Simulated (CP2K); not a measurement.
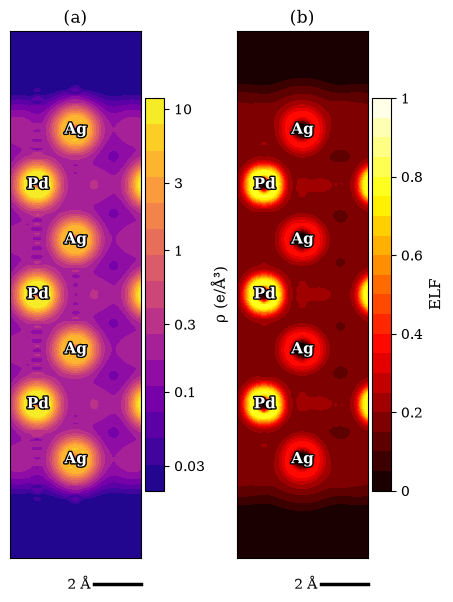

Figure. Ag4Pd3 (slab). (a) valence pseudo-density; (b) electron localisation function on the (110) plane of the calculation cell, a cut from vacuum to vacuum.

Level of theory: CP2K 2026.2, Kohn-Sham DFT of a periodic cell, PBE, GTH-PBE with UZH-TZVP basis.

The density is the valence pseudo-density of a pseudopotential calculation; it isn't the true density close to the nuclei.

> Interpret the plot.

- Atoms in the plane: Ag and Pd.
- Ag–Pd (2.85 Å): ρ is about 0.24 e/Å³ halfway; the ELF is about 0.15 at the midpoint: no shared electron pair shows on this line.
- The density dies away to nearly zero in the vacuum.
- The features right at Pd lie inside the core regions, where the map follows smoothed inner orbitals and isn't to be read closely.

Time and hardware: the CP2K run behind this took 3.2 min of wall time on 2 MPI ranks of Arm Neoverse V1. Launch command: `OMP_NUM_THREADS=1 mpirun -n 2 cp2k.psmp -i ag4pd3_workfunction.inp -o ag4pd3_workfunction.out`. The host was shared with other jobs.
